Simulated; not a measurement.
# Cs₂Se: holes along c and perpendicular to it

Cs₂Se in the trigonal space group P3̄m1, a = 5.347 Å and c = 5.231 Å. The plot compares the c axis with directions perpendicular to it, at 300 K. Bands from the unnamed code (LDA, 12 × 12 × 12 k-points) were interpolated to a fine mesh. Transport follows from them with one relaxation time τ for all states and with bands that stay as they are when carriers are added. The cell was relaxed with the same functional.

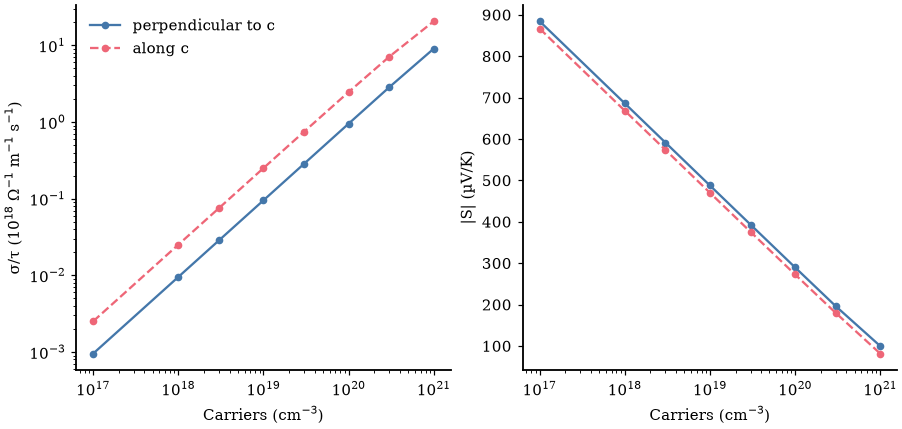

At 10²⁰ holes per cm³ σ/τ is 2.6 times as large along c as perpendicular to it, while |S| differs by 17 µV/K (290 perpendicular to c, 273 along it). That is typical of a band with unequal masses: the masses set the conductivity in each direction, while the Seebeck coefficient depends mainly on where the Fermi level lies. The ratio is that of σ/τ; a relaxation time that depends on direction would change it. The bands have no spin–orbit coupling, which in a crystal with Se shifts and splits the band edges somewhat. Whether Cs₂Se takes this structure at room conditions isn't tested here.

Values given without a source come from calculations.

Wall times in the study that this comes from, which may hold more runs than are used here (unnamed code, LDA, Cs2Se, 3 atoms, cutoff 420 eV), all on 2 threads of Arm Neoverse V1, shared host:

| run | k-mesh | dense mesh | runs | wall time |
| --- | --- | --- | --- | --- |
| SCF | 6×6×4 | – | 1 | 3 s |
| cell relaxation | 6×6×4 | – | 1 | 29 s |
| cell relaxation | 6×6×6 | – | 2 | 6.6 to 7.1 s each |
| SCF, dense-mesh levels and bands, from a saved state | 6×6×6 | 12×12×12 | 1 | 15 s |
| SCF and states at listed k-points, from a saved state | 6×6×6 | – | 1 | 14 s |
